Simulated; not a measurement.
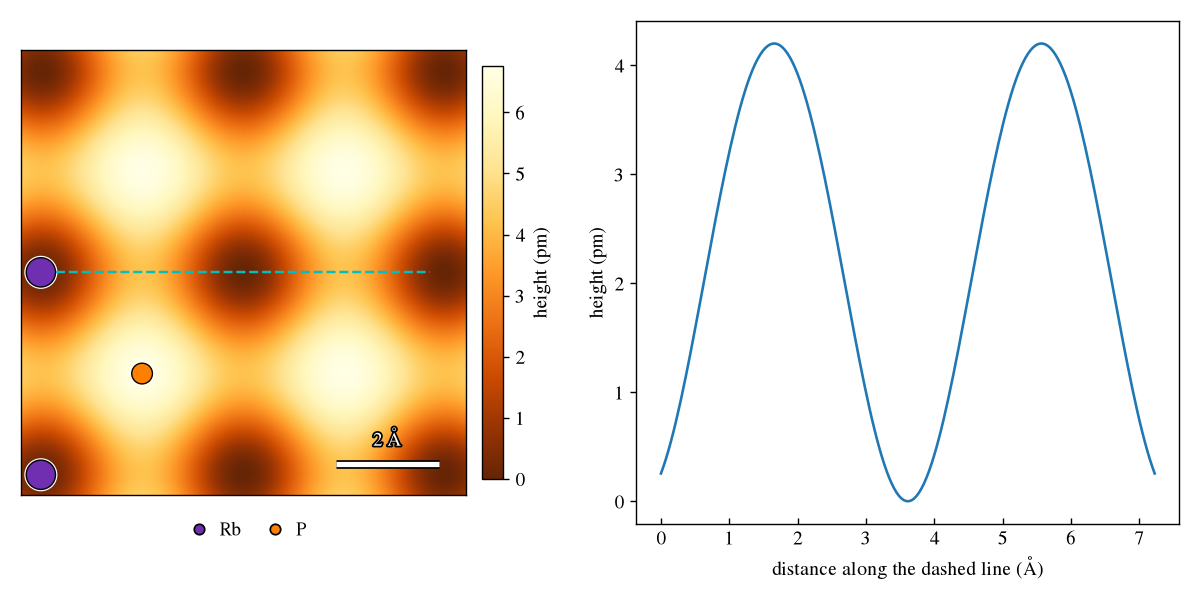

Constant-current image at a set point of 9.4 × 10⁻⁴ e/Å³ of RbP2Rh2(001) (I4/mmm bulk, the cell from a database of computed structures, not from a measurement, 8 atomic planes (those closer than 0.6 Å count as one), 12 Å, Rb-terminated), sample bias +0.50 V. The atoms seen from above are drawn over one corner (deeper ones smaller). The right panel is the profile along the dashed line.

The STM signal is simulated in the Tersoff–Hamann approximation. Bias windows are sharp sums over the levels of the k mesh.

These are results of DFT PBE, scalar-relativistic, plane waves, PAW, not measurements. Cutoff 420 eV, 15 × 15 k-points, Gaussian smearing 0.05 eV, dipole correction. The slab is a cut without reconstruction beyond its cell, at the source's lattice constants, with its lower half held fixed and the rest relaxed. No spin polarisation. The run couldn't confirm all of its levels under its output density. The run warns that the functional's potential is rough in the thin density of the vacuum, where the tip is; weak contrasts and barriers may feel it. On this mesh the free atoms still feel up to 0.12 eV/Å.

Assign the bright and dark features to the surface structure.

The brightest spots lie over the sites above the P atoms 2.0 Å below the top plane; the darkest points are over the top Rb atoms. The corrugation is 7 pm at a mean tip height of 4.0 Å. So weak a contrast (7 pm) depends on the k-mesh and on the tip.

Time and hardware: of two timed runs behind this (inputs of 10 atoms), the shorter took 3 min of wall time and the longer 7.2 min, on one thread of Arm Neoverse N1. Among them: PBE relaxation, 3 min. Launch command: `dft run input.yaml --threads 1 --pin off --max-ram 2211MiB --backend cpu --events-out ev --progress --plain --runs-dir out`. The hosts were shared with other jobs. The program was a development build.
